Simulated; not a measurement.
Run report: CdSiH3OF, molecular dynamics

CdSiH3OF, SMILES [F][Cd][O][SiH3], computed with RKS PBE-d3bj/def2-SVP.

The geometry comes from this level: PBE0-D4/def2-TZVP. Figures and captions count atoms from 1; the log counts them from 0 in places.

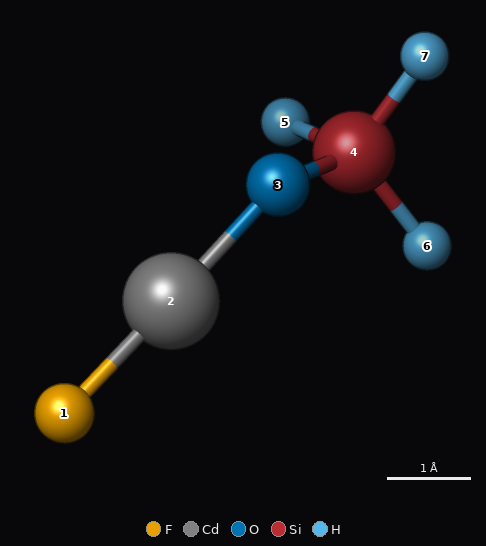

Figure 1. The structure as given in the input (ball-and-stick view, seen at a tilt; atoms are numbered from 1 in the order of the input). Sticks mark near contacts.

## The input
```yaml
crystal:
  periodic: [false, false, false]
  atoms:
    - {symbol: F, position_ang: [-1.583350, -3.240555, 1.610472]}
    - {symbol: Cd, position_ang: [-1.054806, -1.706418, 0.578048]}
    - {symbol: O, position_ang: [-0.594360, -0.175740, -0.528839]}
    - {symbol: Si, position_ang: [0.535186, 0.993531, -0.433550]}
    - {symbol: H, position_ang: [1.917812, 0.436444, -0.512017]}
    - {symbol: H, position_ang: [0.441136, 1.752764, 0.848615]}
    - {symbol: H, position_ang: [0.338372, 1.939975, -1.562739]}
basis:
  gaussian: {orbitals: def2-SVP}
hamiltonian: {xc: {name: PBE}, dispersion: d3bj}
md: {timestep: 1 fs, n_steps: 30, ensemble: nvt_langevin, temperature: 1500, initial_velocities: maxwell_boltzmann, friction: 0.01, seed: 332}
```

Command:
```bash
dft run in.yaml --threads 4 --pin off --events-out ev --progress --plain --max-ram 10444MiB
```

## What the program printed
```
Functional definition: PBE
  name "PBE"
  cite "Perdew, Burke & Ernzerhof, Phys. Rev. Lett. 77, 3865 (1996) doi:10.1103/PhysRevLett.77.3865"
  parent pbe
  parameter kappa = 0.804
  parameter beta = 0.06672455060314922
  exchange = pbe_x(kappa = kappa, mu = beta*pi^2/3)
  correlation = pbe_c(beta = beta)
969 factors; their error is unknown
mean field evaluation 1: about -17229.8533 eV, gradient 7.5e1 eV
mean field evaluation 2: about -17117.6242 eV, gradient 2.2e2 eV
mean field evaluation 4: about -17237.6960 eV, gradient 3.9e1 eV
mean field evaluation 8: about -17240.4544 eV, gradient 9.6e-2 eV
mean field evaluation 16: about -17240.4029 eV, gradient 4.7e-5 eV
mean field -17240.40292907 eV, -633.5731216784 hartree, gradient 4.7e-5 eV, S^2 0.000000; 0 other end points of the search recorded, 0 dependent functions left out
the calculation of the forces begins
reference -17240.40297573 eV, -633.5731233931 hartree; 27, 27 occupied and 65, 65 virtual orbitals, 969 factors
md step     0: t =     0.00 fs  T =  1285.7 K  F+E_penalty+E_count = -17240.52708277 eV  E_kin = 1.163340 eV  (25 SCF iters)
these checks for a lower state are left out or cut short: starts, cluster_reference, orbital_swaps, neighbouring_geometries, increment
969 factors; their error is unknown
mean field -17240.38775600 eV, -633.5725640783 hartree, gradient 1.9e-5 eV, S^2 0.000000; 0 other end points of the search recorded, 0 dependent functions left out
the calculation of the forces begins
reference -17240.38780266 eV, -633.5725657933 hartree; 27, 27 occupied and 65, 65 virtual orbitals, 969 factors
md step     1: t =     1.00 fs  T =  1257.0 K  F+E_penalty+E_count = -17240.51200256 eV  E_kin = 1.137345 eV  (28 SCF iters, 3 dispersion substeps)
[... from here on the SCF iterations and repeated set-up lines of each step are left out, up to the last step ...]
md step     2: t =     2.00 fs  T =  1142.6 K  F+E_penalty+E_count = -17240.47644442 eV  E_kin = 1.033868 eV  (28 SCF iters, 3 dispersion substeps)
md step     3: t =     3.00 fs  T =  1005.7 K  F+E_penalty+E_count = -17240.42330570 eV  E_kin = 0.909975 eV  (28 SCF iters, 3 dispersion substeps)
md step     4: t =     4.00 fs  T =   925.9 K  F+E_penalty+E_count = -17240.36323890 eV  E_kin = 0.837784 eV  (29 SCF iters, 3 dispersion substeps)
md step     5: t =     5.00 fs  T =   832.5 K  F+E_penalty+E_count = -17240.30784679 eV  E_kin = 0.753249 eV  (29 SCF iters, 3 dispersion substeps)
md step     6: t =     6.00 fs  T =   812.3 K  F+E_penalty+E_count = -17240.26435223 eV  E_kin = 0.734973 eV  (28 SCF iters, 3 dispersion substeps)
md step     7: t =     7.00 fs  T =   710.9 K  F+E_penalty+E_count = -17240.23320383 eV  E_kin = 0.643194 eV  (29 SCF iters, 3 dispersion substeps)
md step     8: t =     8.00 fs  T =   877.5 K  F+E_penalty+E_count = -17240.20560458 eV  E_kin = 0.793959 eV  (29 SCF iters, 3 dispersion substeps)
md step     9: t =     9.00 fs  T =   762.5 K  F+E_penalty+E_count = -17240.18632263 eV  E_kin = 0.689946 eV  (28 SCF iters, 3 dispersion substeps)
md step    10: t =    10.00 fs  T =   765.6 K  F+E_penalty+E_count = -17240.18087757 eV  E_kin = 0.692767 eV  (29 SCF iters, 3 dispersion substeps)
md step    11: t =    11.00 fs  T =   835.8 K  F+E_penalty+E_count = -17240.18108598 eV  E_kin = 0.756224 eV  (28 SCF iters, 3 dispersion substeps)
md step    12: t =    12.00 fs  T =   809.1 K  F+E_penalty+E_count = -17240.17376558 eV  E_kin = 0.732073 eV  (29 SCF iters, 3 dispersion substeps)
md step    13: t =    13.00 fs  T =   835.2 K  F+E_penalty+E_count = -17240.16243337 eV  E_kin = 0.755721 eV  (29 SCF iters, 3 dispersion substeps)
md step    14: t =    14.00 fs  T =   952.9 K  F+E_penalty+E_count = -17240.16339516 eV  E_kin = 0.862234 eV  (28 SCF iters, 3 dispersion substeps)
md step    15: t =    15.00 fs  T =   908.3 K  F+E_penalty+E_count = -17240.17905475 eV  E_kin = 0.821892 eV  (28 SCF iters, 3 dispersion substeps)
md step    16: t =    16.00 fs  T =  1034.2 K  F+E_penalty+E_count = -17240.20466445 eV  E_kin = 0.935766 eV  (28 SCF iters, 3 dispersion substeps)
md step    17: t =    17.00 fs  T =  1197.2 K  F+E_penalty+E_count = -17240.23500681 eV  E_kin = 1.083273 eV  (28 SCF iters, 3 dispersion substeps)
md step    18: t =    18.00 fs  T =  1107.5 K  F+E_penalty+E_count = -17240.24850704 eV  E_kin = 1.002128 eV  (29 SCF iters, 3 dispersion substeps)
md step    19: t =    19.00 fs  T =  1103.5 K  F+E_penalty+E_count = -17240.24358108 eV  E_kin = 0.998451 eV  (28 SCF iters, 3 dispersion substeps)
md step    20: t =    20.00 fs  T =  1108.6 K  F+E_penalty+E_count = -17240.23113539 eV  E_kin = 1.003065 eV  (29 SCF iters, 3 dispersion substeps)
md step    21: t =    21.00 fs  T =  1119.4 K  F+E_penalty+E_count = -17240.21167482 eV  E_kin = 1.012833 eV  (30 SCF iters, 3 dispersion substeps)
md step    22: t =    22.00 fs  T =  1157.0 K  F+E_penalty+E_count = -17240.19482995 eV  E_kin = 1.046869 eV  (30 SCF iters, 3 dispersion substeps)
md step    23: t =    23.00 fs  T =  1209.0 K  F+E_penalty+E_count = -17240.20254019 eV  E_kin = 1.093949 eV  (30 SCF iters, 3 dispersion substeps)
md step    24: t =    24.00 fs  T =  1161.3 K  F+E_penalty+E_count = -17240.24068317 eV  E_kin = 1.050738 eV  (29 SCF iters, 3 dispersion substeps)
md step    25: t =    25.00 fs  T =  1303.9 K  F+E_penalty+E_count = -17240.28481775 eV  E_kin = 1.179788 eV  (29 SCF iters, 3 dispersion substeps)
md step    26: t =    26.00 fs  T =  1154.7 K  F+E_penalty+E_count = -17240.29878926 eV  E_kin = 1.044774 eV  (29 SCF iters, 3 dispersion substeps)
md step    27: t =    27.00 fs  T =  1176.7 K  F+E_penalty+E_count = -17240.26891478 eV  E_kin = 1.064711 eV  (28 SCF iters, 3 dispersion substeps)
md step    28: t =    28.00 fs  T =  1123.2 K  F+E_penalty+E_count = -17240.19535701 eV  E_kin = 1.016323 eV  (28 SCF iters, 3 dispersion substeps)
md step    29: t =    29.00 fs  T =  1238.8 K  F+E_penalty+E_count = -17240.09898240 eV  E_kin = 1.120857 eV  (28 SCF iters, 3 dispersion substeps)
these checks for a lower state are left out or cut short: starts, cluster_reference, orbital_swaps, neighbouring_geometries, increment
969 factors; their error is unknown
mean field -17239.88238007 eV, -633.5539918555 hartree, gradient 2.2e-5 eV, S^2 0.000000; 0 other end points of the search recorded, 0 dependent functions left out
the calculation of the forces begins
reference -17239.88242689 eV, -633.5539935760 hartree; 27, 27 occupied and 65, 65 virtual orbitals, 969 factors
969 factors; their error is unknown
mean field evaluation 256: about -17239.9301 eV, gradient 1.9e-1 eV
mean field -17239.88238007 eV, -633.5539918555 hartree, gradient 2.1e-5 eV, S^2 0.000000; 1 other end points of the search recorded, 0 dependent functions left out
the calculation of the forces begins
reference -17239.88242689 eV, -633.5539935760 hartree; 27, 27 occupied and 65, 65 virtual orbitals, 969 factors
md step    30: t =    30.00 fs  T =  1189.5 K  F+E_penalty+E_count = -17240.00862399 eV  E_kin = 1.076271 eV  (27 SCF iters, 3 dispersion substeps)
```

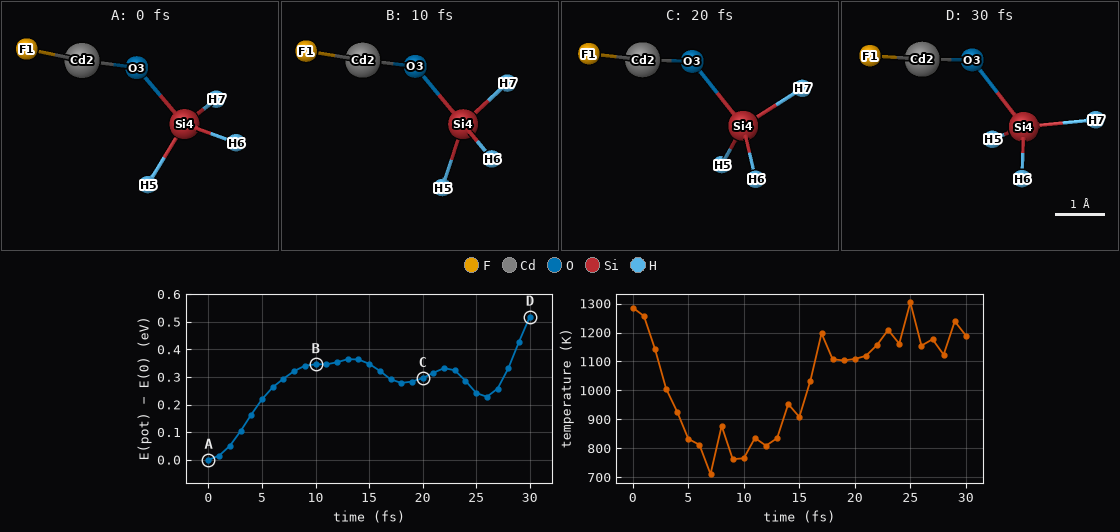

Figure 2. Frames of the molecular dynamics (ball-and-stick, seen at a tilt) above the curves, on which the letters mark them. The trajectory kept here has 31 frames over 30 fs. The temperature starts at 1286 K, ranges from 711 to 1304 K and averages 1143 K over the second half. The potential energy ends 0.518 eV above its first value. After an unweighted best fit of the last frame on the first, the root-mean-square displacement is 0.51 Å, and O3 has moved furthest (0.89 Å).

```
Total energy: -17240.00867081 eV, -633.5586329547 hartree
Atom 0 at    -1.632490    -3.098020     1.698909 Å, force    -0.254428    -0.688934     0.565781 eV/Å
Atom 1 at    -1.111700    -1.663659     0.570356 Å, force     0.277654     1.012955    -0.914148 eV/Å
Atom 2 at    -0.569131    -0.239586    -0.729258 Å, force     0.467516     0.936742     1.439668 eV/Å
Atom 3 at     0.589638     0.979321    -0.190191 Å, force    -2.050674    -1.415247    -1.274023 eV/Å
Atom 4 at     1.470508     0.700076    -1.302152 Å, force     1.202892     0.535294    -0.611815 eV/Å
Atom 5 at     1.137243     0.793796     1.119169 Å, force     0.802023    -0.748871     1.358896 eV/Å
Atom 6 at     0.159756     2.381012     0.064797 Å, force    -0.444984     0.368061    -0.564359 eV/Å
Dipole moment:     0.111570     0.186406     0.002308 e Å
```

## Trajectory as extended XYZ (Å, eV, eV/Å), 14 of the 31 frames kept, from step=0 to step=30
```
7
Properties=species:S:1:pos:R:3:forces:R:3 step=0 time_fs=0.0 energy=-17240.52708 temperature=1285.7
F    -1.5834   -3.2406    1.6105   -0.0567  -0.1482   0.0923
Cd   -1.0548   -1.7064    0.5780   -0.0140  -0.1333   0.1249
O    -0.5944   -0.1757   -0.5288   -0.9011  -0.6784  -0.3444
Si    0.5352    0.9935   -0.4335    0.6628   0.6133   0.1293
H     1.9178    0.4364   -0.5120    0.3407  -0.0858  -0.0267
H     0.4411    1.7528    0.8486    0.0071   0.2137   0.2798
H     0.3384    1.9400   -1.5627   -0.0388   0.2188  -0.2552
7
Properties=species:S:1:pos:R:3:forces:R:3 step=2 time_fs=2.0 energy=-17240.47644 temperature=1142.6
F    -1.5837   -3.2471    1.6185    0.0187   0.1105  -0.0783
Cd   -1.0581   -1.7016    0.5751   -0.0804  -0.3947   0.2808
O    -0.5814   -0.1729   -0.5332   -1.2889  -1.3297  -0.4007
Si    0.5407    0.9753   -0.4295    1.5349   1.2052   0.9993
H     1.9791    0.4990   -0.5720   -0.1679  -0.0489  -0.1314
H     0.5203    1.6233    0.9630   -0.0196   0.0258  -0.3425
H     0.2371    1.9642   -1.4820    0.0033   0.4319  -0.3273
7
Properties=species:S:1:pos:R:3:forces:R:3 step=5 time_fs=5.0 energy=-17240.30785 temperature=832.5
F    -1.5836   -3.2542    1.6318    0.1216   0.4572  -0.3067
Cd   -1.0599   -1.6929    0.5723   -0.2082  -0.8560   0.5685
O    -0.5705   -0.1723   -0.5383   -1.4587  -1.7345  -0.5380
Si    0.5539    0.9535   -0.4133    2.3018   1.9858   1.5837
H     2.0603    0.5902   -0.6498   -0.8494  -0.0435  -0.1327
H     0.6197    1.4591    1.1114   -0.1073  -0.1164  -1.1691
H     0.1133    2.0025   -1.3834    0.2002   0.3074  -0.0057
7
Properties=species:S:1:pos:R:3:forces:R:3 step=7 time_fs=7.0 energy=-17240.23320 temperature=710.9
F    -1.5866   -3.2547    1.6396    0.1798   0.6391  -0.4254
Cd   -1.0607   -1.6856    0.5701   -0.3131  -1.1945   0.7865
O    -0.5737   -0.1758   -0.5444   -1.1575  -1.4885  -0.6669
Si    0.5635    0.9440   -0.3999    2.0615   2.1886   1.4449
H     2.0866    0.6698   -0.6766   -0.9423  -0.1797  -0.1944
H     0.6853    1.3460    1.1611   -0.2170  -0.0121  -1.2486
H     0.0479    2.0329   -1.3303    0.3888   0.0472   0.3039
7
Properties=species:S:1:pos:R:3:forces:R:3 step=9 time_fs=9.0 energy=-17240.18632 temperature=762.5
F    -1.5907   -3.2507    1.6509    0.2256   0.7757  -0.5189
Cd   -1.0611   -1.6796    0.5678   -0.4182  -1.5232   1.0065
O    -0.5777   -0.1845   -0.5521   -0.7228  -1.0439  -0.7736
Si    0.5725    0.9373   -0.3832    1.6218   2.0834   0.8397
H     2.0990    0.7461   -0.7216   -0.9829  -0.2922  -0.2039
H     0.7553    1.2229    1.1705   -0.3056   0.1869  -0.9770
H    -0.0132    2.0501   -1.2945    0.5821  -0.1867   0.6273
7
Properties=species:S:1:pos:R:3:forces:R:3 step=12 time_fs=12.0 energy=-17240.17377 temperature=809.1
F    -1.5920   -3.2381    1.6694    0.2507   0.8558  -0.5755
Cd   -1.0616   -1.6720    0.5664   -0.5040  -1.7965   1.1823
O    -0.5828   -0.2011   -0.5716   -0.0423  -0.3624  -0.7642
Si    0.5875    0.9328   -0.3507    0.3562   1.2252  -0.8024
H     2.0542    0.8417   -0.7902   -0.4137  -0.4657  -0.2972
H     0.8374    1.0648    1.1072   -0.2134   0.5105   0.5297
H    -0.0601    2.0279   -1.2335    0.5663   0.0332   0.7273
7
Properties=species:S:1:pos:R:3:forces:R:3 step=14 time_fs=14.0 energy=-17240.16339 temperature=952.9
F    -1.5926   -3.2246    1.6778    0.2293   0.7869  -0.5285
Cd   -1.0631   -1.6698    0.5664   -0.5038  -1.7860   1.1716
O    -0.5886   -0.2130   -0.5861    0.4401   0.1696  -0.6408
Si    0.5982    0.9323   -0.3276   -0.5702   0.5018  -1.3589
H     1.9965    0.8739   -0.8592    0.1532  -0.5226  -0.4123
H     0.9139    0.9878    1.0894   -0.1120   0.5010   1.1600
H    -0.0656    2.0300   -1.1477    0.3634   0.3493   0.6088
7
Properties=species:S:1:pos:R:3:forces:R:3 step=16 time_fs=16.0 energy=-17240.20466 temperature=1034.2
F    -1.5939   -3.2050    1.6811    0.1741   0.6106  -0.4047
Cd   -1.0655   -1.6683    0.5665   -0.4848  -1.6961   1.1231
O    -0.5955   -0.2269   -0.5985    0.9887   0.8520  -0.4907
Si    0.6077    0.9356   -0.3042   -1.0486  -0.0923  -1.0374
H     1.9468    0.8896   -0.9332    0.4241  -0.5344  -0.4714
H     1.0173    0.9486    1.1133   -0.2353   0.3683   0.7263
H    -0.0615    2.0628   -1.0466    0.1818   0.4919   0.5547
7
Properties=species:S:1:pos:R:3:forces:R:3 step=18 time_fs=18.0 energy=-17240.24851 temperature=1107.5
F    -1.5983   -3.1812    1.6807    0.0908   0.3468  -0.2145
Cd   -1.0705   -1.6670    0.5665   -0.4424  -1.5023   1.0102
O    -0.6036   -0.2412   -0.6114    1.4344   1.4593  -0.3510
Si    0.6136    0.9365   -0.2842   -1.1001  -0.1856  -0.3740
H     1.8928    0.8923   -1.0364    0.3516  -0.5057  -0.2934
H     1.1133    0.9328    1.1839   -0.5490   0.2163  -0.4709
H    -0.0612    2.1345   -0.9393    0.2146   0.1711   0.6935
7
Properties=species:S:1:pos:R:3:forces:R:3 step=21 time_fs=21.0 energy=-17240.21167 temperature=1119.4
F    -1.6039   -3.1450    1.6763   -0.0686  -0.1428   0.1467
Cd   -1.0787   -1.6656    0.5660   -0.2935  -0.9281   0.6162
O    -0.6128   -0.2531   -0.6337    1.6957   1.9111  -0.0749
Si    0.6114    0.9387   -0.2588   -0.4995   0.0023  -0.7154
H     1.8350    0.8669   -1.2188   -0.4925  -0.2992   0.5797
H     1.1948    0.9208    1.2516   -0.7176   0.0284  -1.2880
H    -0.0498    2.2722   -0.7418    0.3761  -0.5716   0.7357
7
Properties=species:S:1:pos:R:3:forces:R:3 step=23 time_fs=23.0 energy=-17240.20254 temperature=1209.0
F    -1.6097   -3.1248    1.6782   -0.1750  -0.4534   0.3806
Cd   -1.0861   -1.6671    0.5666   -0.1069  -0.2958   0.1408
O    -0.6092   -0.2543   -0.6560    1.5818   1.8096   0.2878
Si    0.6076    0.9440   -0.2420   -0.3057  -0.0919  -1.1668
H     1.7893    0.8299   -1.3148   -0.7850  -0.0538   1.0429
H     1.2089    0.8867    1.2511   -0.6150  -0.0244  -1.2341
H    -0.0270    2.3507   -0.5797    0.4057  -0.8902   0.5489
7
Properties=species:S:1:pos:R:3:forces:R:3 step=25 time_fs=25.0 energy=-17240.28482 temperature=1303.9
F    -1.6162   -3.1063    1.6815   -0.2746  -0.7359   0.5982
Cd   -1.0940   -1.6676    0.5678    0.0818   0.3281  -0.3423
O    -0.6017   -0.2525   -0.6775    1.3908   1.6342   0.6816
Si    0.6061    0.9528   -0.2243   -0.7280  -0.2694  -1.7372
H     1.7105    0.7880   -1.3429   -0.5351   0.1774   0.9615
H     1.2057    0.8672    1.1876   -0.2377  -0.1657  -0.3922
H     0.0160    2.4039   -0.4026    0.3028  -0.9687   0.2305
7
Properties=species:S:1:pos:R:3:forces:R:3 step=28 time_fs=28.0 energy=-17240.19536 temperature=1123.2
F    -1.6243   -3.0978    1.6889   -0.3082  -0.8351   0.6774
Cd   -1.1044   -1.6669    0.5695    0.2476   0.8993  -0.8084
O    -0.5834   -0.2456   -0.7080    0.8577   1.1956   1.1993
Si    0.5989    0.9667   -0.2023   -1.8012  -0.8611  -2.2465
H     1.5574    0.7232   -1.3247    0.4659   0.4507   0.1145
H     1.1711    0.8366    1.1025    0.6736  -0.5621   1.3882
H     0.1000    2.4035   -0.1197   -0.1354  -0.2872  -0.3245
7
Properties=species:S:1:pos:R:3:forces:R:3 step=30 time_fs=30.0 energy=-17240.00862 temperature=1189.5
F    -1.6325   -3.0980    1.6989   -0.2544  -0.6889   0.5658
Cd   -1.1117   -1.6637    0.5704    0.2777   1.0130  -0.9141
O    -0.5691   -0.2396   -0.7293    0.4675   0.9367   1.4397
Si    0.5896    0.9793   -0.1902   -2.0507  -1.4152  -1.2740
H     1.4705    0.7001   -1.3022    1.2029   0.5353  -0.6118
H     1.1372    0.7938    1.1192    0.8020  -0.7489   1.3589
H     0.1598    2.3810    0.0648   -0.4450   0.3681  -0.5644
```

## Results in brief

- outcome: finished
- mean temperature over the second half: 1143 K
- trajectory: 30 steps, 30 fs
- ensemble: nvt_langevin
- temperature in the input: 1500 K
- time step: 1 fs
- potential energy (last step): −17240.0087 eV
- mean-field energy (last step): −17239.8824 eV
- dispersion energy (last step): −0.1262 eV
- SCF solution under orbital rotations (last step): stable
- largest force (length of the vector) (last step): 2.798 eV/Å
- dipole moment (last step): 1.04 D
- hardware: 4 threads of Arm Neoverse V2, 23 GiB of memory available, shared host
- wall time: 21 s (CPU time 76 s)
- peak memory: 0.14 GiB

## Notes

So short a trajectory is not equilibrated. The logged temperature at the start can lie below the typed one, since it is counted over all degrees of freedom.
